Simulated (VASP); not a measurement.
# LaMnO3: magnetic orders, part 2 of 3

Aim: compare collinear orders of LaMnO3. The start is a cell from a database of measured crystal structures.

VASP 6.6.1, plane waves and PAW; the level of theory is named at each step.

Still holding for the runs below: The magnetic state follows from one typed start and may not be the lowest.

So far, largest spin moment in the PAW sphere (μB): step 2 (magnetic order, 10 atoms, start order ferro) 3.91.

**3. Magnetic order, 20 atoms, start order antiferro q=(0,0,1/2)**

This step: PBE, DFT+U (Mn d 4 eV), spin-polarised, from moments of both signs; plane waves and PAW (La, Mn_pv, O) (VASP 6.6.1).

System of this step: LaMnO3. The structure is trigonal, space group R-3c (No. 167). Conventional cell: a = 5.501 Å, b = 5.501 Å, c = 13.276 Å, α = 90.00°, β = 90.00°, γ = 120.00°. Nearest to La lie 12 O at 2.44 to 3.06 Å. Nearest to Mn lie 6 O at 1.96 Å. Nearest to O lie 2 Mn at 1.96 Å and 4 La at 2.44 to 3.06 Å. Nearest to O lie 2 Mn at 1.96 Å and 4 La at 2.44 to 3.06 Å. Farther neighbours and most contacts between anions are not listed.

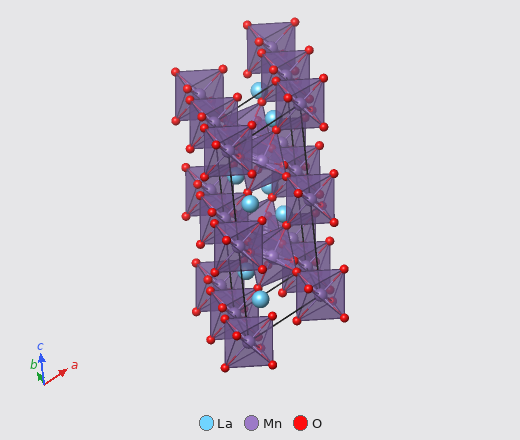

The cell of this step (lanthanum blue, manganese light purple, oxygen red). 1×2×1 cells are drawn. Some periodic images of atoms are drawn too.

Input file INCAR:

```
SYSTEM = LaMnO3
PREC = Normal
ENCUT = 480
EDIFF = 1E-06
NELM = 150
ISMEAR = -1
SIGMA = 0.05
LREAL = Auto
ALGO = Normal
GGA = PE
NBANDS = 104
ISPIN = 2
MAGMOM = 0 0 0 0 4.5 -4.5 4.5 -4.5 0 0 0 0 0 0 0 0 0 0 0 0
LDAU = .TRUE.
LDAUTYPE = 2
LDAUL = -1 2 -1
LDAUU = 0 4 0
LDAUJ = 0 0 0
LDAUPRINT = 1
LASPH = .TRUE.
LMAXMIX = 6
AMIX = 0.2
BMIX = 1E-04
AMIX_MAG = 0.8
BMIX_MAG = 1E-04
LORBIT = 11
LWAVE = .FALSE.
LCHARG = .TRUE.
KPAR = 4
```

Input file POSCAR:

```
LaMnO3
1.0
    2.7504000000      1.5879441804      4.4253333333
   -2.7504000000      1.5879441804      4.4253333333
    0.0000000000     -6.3517767216      8.8506666666
La Mn O
4 4 12
Direct
    0.7500000000      0.7500000000      0.3750000000
    0.7500000000      0.7500000000      0.8750000000
    0.2500000000      0.2500000000      0.1250000000
    0.2500000000      0.2500000000      0.6250000000
    0.0000000000      0.0000000000      0.0000000000
    0.0000000000      0.0000000000      0.5000000000
    0.5000000000      0.5000000000      0.2500000000
    0.5000000000      0.5000000000      0.7500000000
    0.8067000000      0.6933000000      0.1250000000
    0.8067000000      0.6933000000      0.6250000000
    0.2500000000      0.8067000000      0.3466500000
    0.2500000000      0.8067000000      0.8466500000
    0.6933000000      0.2500000000      0.4033500000
    0.6933000000      0.2500000000      0.9033500000
    0.1933000000      0.3067000000      0.3750000000
    0.1933000000      0.3067000000      0.8750000000
    0.7500000000      0.1933000000      0.1533500000
    0.7500000000      0.1933000000      0.6533500000
    0.3067000000      0.7500000000      0.0966500000
    0.3067000000      0.7500000000      0.5966500000
```

Input file KPOINTS:

```
Automatic mesh
0
Gamma
8 8 4
0 0 0
```

Potentials, in the order of the species: La, Mn_pv and O (PBE family, release 64).

On the command line:

```console
$ mpirun -np 4 vasp_std
```

The program printed:

```text
[banner, memory and clock lines left out]
running    4 mpi-ranks, on    1 nodes
 distrk:  each k-point on    1 cores,    4 groups
 distr:  one band on    1 cores,    1 groups

 POSCAR found type information on POSCAR LaMnO
 POSCAR found :  3 types and      20 ions
 LDA part: xc-table for (Slater+PW92), standard interpolation
|                                                                             |
|           W    W    AA    RRRRR   N    N  II  N    N   GGGG   !!!           |
|           W    W   A  A   R    R  NN   N  II  NN   N  G    G  !!!           |
|           W    W  A    A  R    R  N N  N  II  N N  N  G       !!!           |
|           W WW W  AAAAAA  RRRRR   N  N N  II  N  N N  G  GGG   !            |
|           WW  WW  A    A  R   R   N   NN  II  N   NN  G    G                |
|           W    W  A    A  R    R  N    N  II  N    N   GGGG   !!!           |
|                                                                             |
|     Your reciprocal lattice and k-lattice belong to different lattice       |
|     classes:                                                                |
|                                                                             |
|        The reciprocal lattice is base-centered monoclinic,                  |
|        whereas your k-lattice is rhombohedral (trigonal).                   |
|                                                                             |
|     Results are often still useful ...                                      |
|                                                                             |

 POSCAR, INCAR and KPOINTS ok, starting setup
 FFT: planning ... GRIDC
 FFT: planning ... GRID_SOFT
 FFT: planning ... GRID
 WAVECAR not read
 entering main loop
       N       E                     dE             d eps       ncg     rms          rms(c)
DAV:   1     0.260482703392E+04    0.26048E+04   -0.66665E+04 39440   0.245E+03
DAV:   2     0.719140040584E+03   -0.18857E+04   -0.17574E+04 36360   0.667E+02
DAV:   3     0.668493413380E+02   -0.65229E+03   -0.60859E+03 39720   0.301E+02
DAV:   4    -0.146708904065E+03   -0.21356E+03   -0.20344E+03 54592   0.144E+02
DAV:   5    -0.180716195546E+03   -0.34007E+02   -0.33155E+02 61048   0.631E+01    0.580E+01
DAV:   6    -0.157301986269E+03    0.23414E+02   -0.15347E+02 46232   0.530E+01    0.366E+01
DAV:   7    -0.158165492018E+03   -0.86351E+00   -0.57952E+01 58224   0.315E+01    0.370E+01
DAV:   8    -0.158617171477E+03   -0.45168E+00   -0.58653E+00 59024   0.125E+01    0.279E+01
DAV:   9    -0.158622744746E+03   -0.55733E-02   -0.95331E-01 64024   0.449E+00    0.218E+01
DAV:  10    -0.158545078462E+03    0.77666E-01   -0.55507E-01 50960   0.417E+00    0.982E+00
DAV:  11    -0.158559883536E+03   -0.14805E-01   -0.12274E-01 60016   0.214E+00    0.391E+00
DAV:  12    -0.158555392722E+03    0.44908E-02   -0.55907E-02 56280   0.913E-01    0.349E+00
DAV:  13    -0.158556583724E+03   -0.11910E-02   -0.90257E-03 59288   0.640E-01    0.189E+00
DAV:  14    -0.158556488628E+03    0.95096E-04   -0.52230E-03 56976   0.418E-01    0.827E-01
DAV:  15    -0.158556468426E+03    0.20202E-04   -0.11165E-03 58824   0.195E-01    0.470E-01
DAV:  16    -0.158556551234E+03   -0.82808E-04   -0.10006E-03 56856   0.127E-01    0.166E-01
DAV:  17    -0.158556511972E+03    0.39262E-04   -0.23343E-04 53992   0.920E-02    0.143E-01
DAV:  18    -0.158556536999E+03   -0.25027E-04   -0.36391E-04 55440   0.774E-02    0.921E-02
DAV:  19    -0.158556511408E+03    0.25591E-04   -0.12547E-04 55304   0.643E-02    0.227E-02
DAV:  20    -0.158556510893E+03    0.51517E-06   -0.74344E-05 50000   0.308E-02    0.250E-02
DAV:  21    -0.158556511534E+03   -0.64031E-06   -0.65566E-06 39752   0.172E-02
   1 F= -.15855651E+03 E0= -.15855326E+03  d E =-.650275E-02  mag=     0.0000
```

Wall time 13 min (4 MPI ranks of Intel Xeon 6975P-C (Granite Rapids), shared host); peak memory 6.9 GiB.

Parts of OUTCAR (step 3):

```text
  LATTYP: Found a base centered monoclinic cell.
 ALAT       =     9.4032211143
 B/A-ratio  =     0.5849910295
 C/A-ratio  =     1.0132341850
 COS(beta)  =    -0.3377447283

 Subroutine GETGRP returns: Found  4 space group operations
 (whereof  2 operations were pure point group operations)

The static configuration has the point symmetry S_2 .
 The point group associated with its full space group is C_2h.

 Found     78 irreducible k-points:

   k-points           NKPTS =     78   k-points in BZ     NKDIM =     78   number of bands    NBANDS=    104

   dimension x,y,z NGX =    30 NGY =   30 NGZ =   60
   dimension x,y,z NGXF=    60 NGYF=   60 NGZF=  120

   ENCUT  =  480.0 eV  35.28 Ry    5.94 a.u.   9.73  9.73 19.46*2*pi/ulx,y,z

   NELECT =     168.0000    total number of electrons

atom =   5  type =  2  l = 2

 onsite density matrix

spin component  1

  0.8851  0.0603 -0.0002  0.0745 -0.0002
  0.0603  0.8290 -0.0001 -0.0028  0.0714
 -0.0002 -0.0001  0.9538  0.0003  0.0001
  0.0745 -0.0028  0.0003  0.8266 -0.0580
 -0.0002  0.0714  0.0001 -0.0580  0.8875

spin component  2

  0.1099 -0.0369 -0.0001 -0.0580  0.0001
 -0.0369  0.1540 -0.0000  0.0001 -0.0580
 -0.0001 -0.0000  0.0594  0.0002  0.0001
 -0.0580  0.0001  0.0002  0.1537  0.0365
  0.0001 -0.0580  0.0001  0.0365  0.1098

 occupancies and eigenvectors

  o =  0.0594  v =  0.0000  0.0000  0.0000  0.0000  0.0000 -0.0151 -0.0012 -0.9998 -0.0105  0.0078      0.0000  0.0000  0.0000  0.0000  0.0000  0.0000  0.0000  0.0000  0.0000  0.0000
  o =  0.0597  v =  0.0000  0.0000  0.0000  0.0000  0.0000 -0.7882 -0.4158  0.0155 -0.4183 -0.1752      0.0000  0.0000  0.0000  0.0000  0.0000  0.0000  0.0000  0.0000  0.0000  0.0000
  o =  0.0598  v =  0.0000  0.0000  0.0000  0.0000  0.0000 -0.1751  0.4179  0.0126 -0.4154  0.7887      0.0000  0.0000  0.0000  0.0000  0.0000  0.0000  0.0000  0.0000  0.0000  0.0000
  o =  0.2037  v =  0.0000  0.0000  0.0000  0.0000  0.0000  0.3184  0.3418 -0.0014 -0.7320 -0.4959      0.0000  0.0000  0.0000  0.0000  0.0000  0.0000  0.0000  0.0000  0.0000  0.0000
  o =  0.2042  v =  0.0000  0.0000  0.0000  0.0000  0.0000 -0.4965  0.7319  0.0006  0.3414 -0.3182      0.0000  0.0000  0.0000  0.0000  0.0000  0.0000  0.0000  0.0000  0.0000  0.0000
  o =  0.7545  v = -0.5908  0.4761 -0.0014  0.6508  0.0275  0.0000  0.0000  0.0000  0.0000  0.0000      0.0000  0.0000  0.0000  0.0000  0.0000  0.0000  0.0000  0.0000  0.0000  0.0000
  o =  0.7629  v =  0.0304 -0.6482 -0.0016  0.4766  0.5931  0.0000  0.0000  0.0000  0.0000  0.0000      0.0000  0.0000  0.0000  0.0000  0.0000  0.0000  0.0000  0.0000  0.0000  0.0000
  o =  0.9538  v = -0.0139 -0.0228 -0.9992  0.0031 -0.0294  0.0000  0.0000  0.0000  0.0000  0.0000      0.0000  0.0000  0.0000  0.0000  0.0000  0.0000  0.0000  0.0000  0.0000  0.0000
  o =  0.9554  v =  0.7834  0.4714 -0.0260  0.3583  0.1871  0.0000  0.0000  0.0000  0.0000  0.0000      0.0000  0.0000  0.0000  0.0000  0.0000  0.0000  0.0000  0.0000  0.0000  0.0000
  o =  0.9554  v =  0.1901 -0.3612  0.0301  0.4700 -0.7820  0.0000  0.0000  0.0000  0.0000  0.0000      0.0000  0.0000  0.0000  0.0000  0.0000  0.0000  0.0000  0.0000  0.0000  0.0000

atom =   6  type =  2  l = 2

 onsite density matrix

spin component  1

spin component  2

 occupancies and eigenvectors

  o =  0.0594  v = -0.0151 -0.0012 -0.9998 -0.0105  0.0078  0.0000  0.0000  0.0000  0.0000  0.0000      0.0000  0.0000  0.0000  0.0000  0.0000  0.0000  0.0000  0.0000  0.0000  0.0000
  o =  0.0597  v = -0.7882 -0.4158  0.0155 -0.4183 -0.1752  0.0000  0.0000  0.0000  0.0000  0.0000      0.0000  0.0000  0.0000  0.0000  0.0000  0.0000  0.0000  0.0000  0.0000  0.0000
  o =  0.0598  v = -0.1751  0.4179  0.0126 -0.4154  0.7887  0.0000  0.0000  0.0000  0.0000  0.0000      0.0000  0.0000  0.0000  0.0000  0.0000  0.0000  0.0000  0.0000  0.0000  0.0000
  o =  0.2037  v =  0.3184  0.3418 -0.0014 -0.7320 -0.4959  0.0000  0.0000  0.0000  0.0000  0.0000      0.0000  0.0000  0.0000  0.0000  0.0000  0.0000  0.0000  0.0000  0.0000  0.0000
  o =  0.2042  v = -0.4965  0.7319  0.0006  0.3414 -0.3182  0.0000  0.0000  0.0000  0.0000  0.0000      0.0000  0.0000  0.0000  0.0000  0.0000  0.0000  0.0000  0.0000  0.0000  0.0000
  o =  0.7545  v =  0.0000  0.0000  0.0000  0.0000  0.0000 -0.5908  0.4761 -0.0014  0.6508  0.0275      0.0000  0.0000  0.0000  0.0000  0.0000  0.0000  0.0000  0.0000  0.0000  0.0000
  o =  0.7629  v =  0.0000  0.0000  0.0000  0.0000  0.0000  0.0304 -0.6482 -0.0016  0.4766  0.5931      0.0000  0.0000  0.0000  0.0000  0.0000  0.0000  0.0000  0.0000  0.0000  0.0000
  o =  0.9538  v =  0.0000  0.0000  0.0000  0.0000  0.0000 -0.0139 -0.0228 -0.9992  0.0031 -0.0294      0.0000  0.0000  0.0000  0.0000  0.0000  0.0000  0.0000  0.0000  0.0000  0.0000
  o =  0.9554  v =  0.0000  0.0000  0.0000  0.0000  0.0000  0.7834  0.4714 -0.0260  0.3583  0.1871      0.0000  0.0000  0.0000  0.0000  0.0000  0.0000  0.0000  0.0000  0.0000  0.0000
  o =  0.9554  v =  0.0000  0.0000  0.0000  0.0000  0.0000  0.1901 -0.3612  0.0301  0.4700 -0.7820      0.0000  0.0000  0.0000  0.0000  0.0000  0.0000  0.0000  0.0000  0.0000  0.0000

atom =   7  type =  2  l = 2

 onsite density matrix

spin component  1

  0.8851 -0.0603  0.0002  0.0745  0.0002
 -0.0603  0.8290 -0.0001  0.0028  0.0714
  0.0002 -0.0001  0.9538 -0.0003  0.0001
  0.0745  0.0028 -0.0003  0.8266  0.0580
[...]
85      10.0568      0.00000
     86      10.1345      0.00000
     87      11.3464      0.00000
     88      11.4133      0.00000
     89      11.4606      0.00000
    ...

 k-point     3 :       0.2500    0.0000    0.0000
  band No.  band energies     occupation
    ...
     80       6.7617      1.00000
     81       6.8424      1.00000
     82       6.9645      1.00000
     83       8.4254      1.00000
     84       8.5697      0.99998
     85       9.8135      0.00000
     86      10.0883      0.00000
     87      11.3656      0.00000
     88      11.4917      0.00000
     89      11.5619      0.00000
    ...

 k-point     4 :       0.3750    0.0000    0.0000
  band No.  band energies     occupation
    ...
     80       6.7629      1.00000
     81       6.8204      1.00000
     82       6.9499      1.00000
     83       8.3535      1.00000
     84       8.7361      0.99933
     85       9.5785      0.00007
     86      10.1413      0.00000
     87      11.3550      0.00000
     88      11.5624      0.00000
     89      11.6321      0.00000
    ...

  Total       16.3134599     16.3537800     15.3637662      0.0000000      0.2139244      0.0000000
  in kB      112.6933622    112.9718933    106.1328788      0.0000000      1.4777894      0.0000000
  external PRESSURE =     110.5993781 kB  Pullay stress =       0.0000000 kB

  energy-cutoff  :      480.00
  volume of cell :      231.93
      direct lattice vectors                 reciprocal lattice vectors
     2.750400000  1.587944180  4.425333333     0.181791739  0.104957510  0.075323893
    -2.750400000  1.587944180  4.425333333    -0.181791739  0.104957510  0.075323893
     0.000000000 -6.351776722  8.850666667     0.000000000 -0.104957510  0.037661946

 POSITION                                       TOTAL-FORCE (eV/Angst)
 -----------------------------------------------------------------------------------
      0.00000      0.00000      9.95700         0.117539     -0.000000     -0.000000
      0.00000     -3.17589     14.38233         0.117539     -0.000000     -0.000000
      0.00000      0.00000      3.31900         0.106806     -0.000000     -0.000000
      0.00000     -3.17589      7.74433         0.106806     -0.000000      0.000000
      0.00000      0.00000      0.00000         0.301922     -0.011827      0.008331
      0.00000     -3.17589      4.42533         0.301922     -0.011827      0.008331
      0.00000      0.00000      6.63800         0.301922      0.011827     -0.008331
      0.00000     -3.17589     11.06333         0.301922      0.011827     -0.008331
      0.31190      1.58794      7.74433         0.061396     -0.000000     -0.000000
      0.31190     -1.58794     12.16967         0.061396     -0.000000     -0.000000
     -1.53115     -0.52386      7.74433        -0.248439      0.361588      0.048920
     -1.53115     -3.69975     12.16967        -0.248439      0.361588      0.048920
      1.21925     -1.06408      7.74433        -0.248439     -0.361588     -0.048920
      1.21925     -4.23997     12.16967        -0.248439     -0.361588     -0.048920
     -0.31190     -1.58794      5.53167        -0.441396     -0.000000     -0.000000
     -0.31190     -4.76383      9.95700        -0.441396     -0.000000      0.000000
      1.53115      0.52386      5.53167         0.024345     -0.046191      0.021257
      1.53115     -2.65203      9.95700         0.024345     -0.046191      0.021257
     -1.21925      1.06408      5.53167         0.024345      0.046191     -0.021257
     -1.21925     -2.11181      9.95700         0.024345      0.046191     -0.021257
 -----------------------------------------------------------------------------------
    total drift:                                0.000702      0.000000     -0.000000

  FREE ENERGIE OF THE ION-ELECTRON SYSTEM (eV)
  ---------------------------------------------------
  free  energy   TOTEN  =      -158.5565115336 eV

  energy  without entropy=     -158.5500087802  energy(sigma->0) =     -158.55326016

 total charge
# of ion       s       p       d       f       tot
--------------------------------------------------
    1        2.009   5.703   0.581   0.216   8.511
    2        2.009   5.703   0.581   0.216   8.511
    3        2.009   5.703   0.582   0.217   8.512
    4        2.009   5.703   0.582   0.217   8.512
    5        0.307   6.379   4.939   0.000  11.625
    6        0.307   6.379   4.939   0.000  11.625
    7        0.307   6.379   4.939   0.000  11.625
    8        0.307   6.379   4.939   0.000  11.625
    9        1.572   3.475   0.000   0.000   5.047
   10        1.572   3.475   0.000   0.000   5.047
   11        1.566   3.494   0.000   0.000   5.059
   12        1.566   3.494   0.000   0.000   5.059
   13        1.566   3.494   0.000   0.000   5.059
   14        1.566   3.494   0.000   0.000   5.059
   15        1.566   3.494   0.000   0.000   5.060
   16        1.566   3.494   0.000   0.000   5.060
   17        1.572   3.475   0.000   0.000   5.047
   18        1.572   3.475   0.000   0.000   5.047
   19        1.572   3.475   0.000   0.000   5.047
   20        1.572   3.475   0.000   0.000   5.047
--------------------------------------------------
tot         28.094  90.143  22.081   0.868 141.186

 magnetization (x)
# of ion       s       p       d       f       tot
--------------------------------------------------
    1        0.000   0.000   0.000   0.000   0.000
    2        0.000   0.000   0.000   0.000   0.000
    3        0.000   0.000   0.006   0.003   0.010
    4       -0.000  -0.000  -0.006  -0.003  -0.010
    5        0.019   0.032   3.790   0.000   3.841
    6       -0.019  -0.032  -3.790   0.000  -3.841
    7        0.019   0.032   3.790   0.000   3.841
    8       -0.019  -0.032  -3.790   0.000  -3.841
    9        0.007  -0.056   0.000   0.000  -0.049
   10       -0.007   0.056   0.000   0.000   0.049
   11        0.001   0.006   0.000   0.000   0.007
   12       -0.001  -0.006   0.000   0.000  -0.007
   13       -0.001  -0.006   0.000   0.000  -0.007
   14        0.001   0.006   0.000   0.000   0.007
   15        0.000   0.000   0.000   0.000   0.000
   16        0.000   0.000   0.000   0.000   0.000
   17        0.007  -0.057   0.000   0.000  -0.050
   18       -0.007   0.057   0.000   0.000   0.050
   19        0.007  -0.057   0.000   0.000  -0.050
   20       -0.007   0.057   0.000   0.000   0.050
--------------------------------------------------
tot          0.000   0.000  -0.000   0.000  -0.000

[... 6 further parts left out ...]
[key lines of the parts left out:]
E-fermi :   9.1012
```

The gap is read on the k-mesh alone, so it is an upper bound where the band edges lie off the mesh.

This step gave:

| Quantity | Value |
| --- | --- |
| electronic cycles | 21 |
| electrons | 168 |
| free energy (TOTEN) | -158.5565 eV |
| energy at zero smearing | -158.5533 eV |
| Fermi energy | 9.101 eV |
| metallic | no |
| gap on the k-mesh | 0.1870 eV |
| least direct gap on the k-mesh | 0.1947 eV |

Spin moment in the PAW sphere by atom:

| atom | spin moment in the PAW sphere (μB) |
| --- | --- |
| La1 | 0.00 |
| La2 | 0.00 |
| La3 | 0.01 |
| La4 | -0.01 |
| Mn5 | 3.84 |
| Mn6 | -3.84 |
| Mn7 | 3.84 |
| Mn8 | -3.84 |
| O9 | -0.05 |
| O10 | 0.05 |
| O11 | 0.01 |
| O12 | -0.01 |
| O13 | -0.01 |
| O14 | 0.01 |
| O15 | 0.00 |
| O16 | 0.00 |
| O17 | -0.05 |
| O18 | 0.05 |
| O19 | -0.05 |
| O20 | 0.05 |

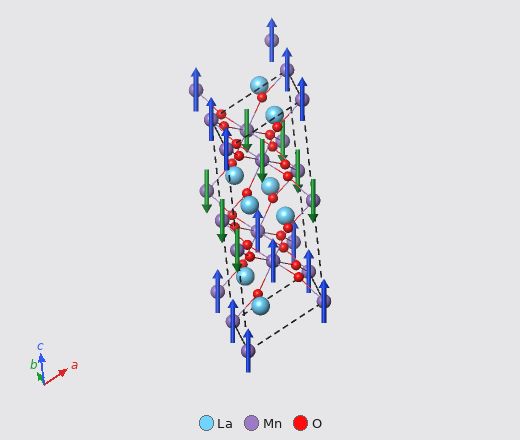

Spin moment in the PAW sphere as arrows, the longest 3.84 μB. Up and down stand for the sign. Arrows give size and sign along the axis of quantisation, drawn up and down the page. The two directions have two colours. Bonds to atoms that aren't drawn are left out. 1×2×1 cells are drawn. Some periodic images of atoms are drawn too.

Force by atom:

| atom | x (eV/Å) | y (eV/Å) | z (eV/Å) | size |
| --- | --- | --- | --- | --- |
| La1 | 0.118 | 0.000 | 0.000 | 0.118 |
| La2 | 0.118 | 0.000 | 0.000 | 0.118 |
| La3 | 0.107 | 0.000 | 0.000 | 0.107 |
| La4 | 0.107 | 0.000 | 0.000 | 0.107 |
| Mn5 | 0.302 | -0.012 | 0.008 | 0.302 |
| Mn6 | 0.302 | -0.012 | 0.008 | 0.302 |
| Mn7 | 0.302 | 0.012 | -0.008 | 0.302 |
| Mn8 | 0.302 | 0.012 | -0.008 | 0.302 |
| O9 | 0.061 | 0.000 | 0.000 | 0.061 |
| O10 | 0.061 | 0.000 | 0.000 | 0.061 |
| O11 | -0.248 | 0.362 | 0.049 | 0.441 |
| O12 | -0.248 | 0.362 | 0.049 | 0.441 |
| O13 | -0.248 | -0.362 | -0.049 | 0.441 |
| O14 | -0.248 | -0.362 | -0.049 | 0.441 |
| O15 | -0.441 | 0.000 | 0.000 | 0.441 |
| O16 | -0.441 | 0.000 | 0.000 | 0.441 |
| O17 | 0.024 | -0.046 | 0.021 | 0.056 |
| O18 | 0.024 | -0.046 | 0.021 | 0.056 |
| O19 | 0.024 | 0.046 | -0.021 | 0.056 |
| O20 | 0.024 | 0.046 | -0.021 | 0.056 |

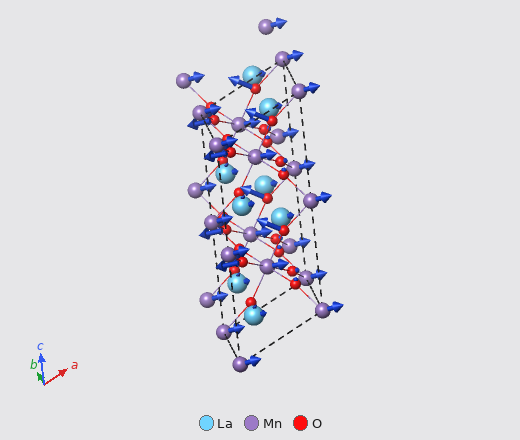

Force as arrows, the longest 0.441 eV/Å. Bonds to atoms that aren't drawn are left out. 1×2×1 cells are drawn. Some periodic images of atoms are drawn too.

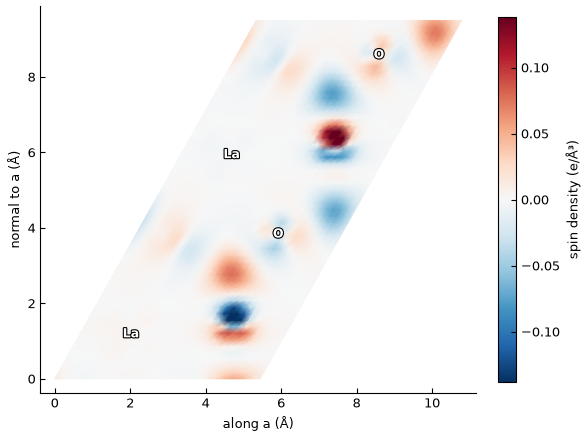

Spin density in the ac plane at fractional y = 0.250, with atoms of La and O within 0.2 Å of it.

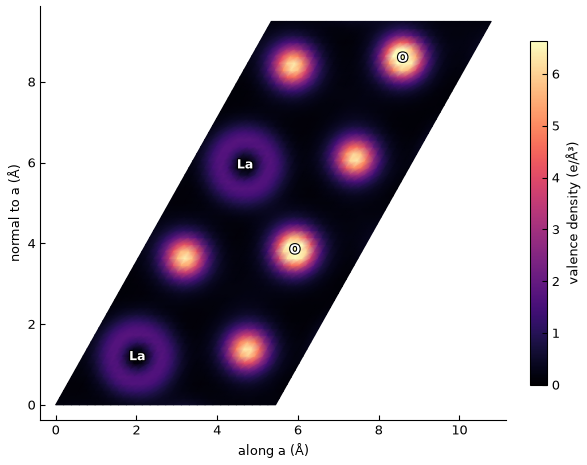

Valence density in the ac plane at fractional y = 0.250, with atoms of La and O within 0.2 Å of it. It is the smooth field of the valence electrons, not physical close to the nuclei.

The largest moment at the end is 3.84 μB, and the moments of the cell sum to 0.00 μB.

[end of part 2 of 3]

[Lines on the potential files, build, host, timing and source positions are cut from VASP's logs without a mark.]

[Logs are printed without paths, hosts, clocks, repeated set-up lines and the standing remarks that a program may print on its own settings, such as how far it seeks lower states.]

[Hosts, paths, dates, database ids (printed as entryN), source tags and the programs' standing remarks are cut or masked in the printed files.]

[Runs that stopped without an error message from VASP are left out.]

[In band tables of VASP the shares of atoms and orbitals are scaled to a sum of 1 inside the atoms' spheres.]
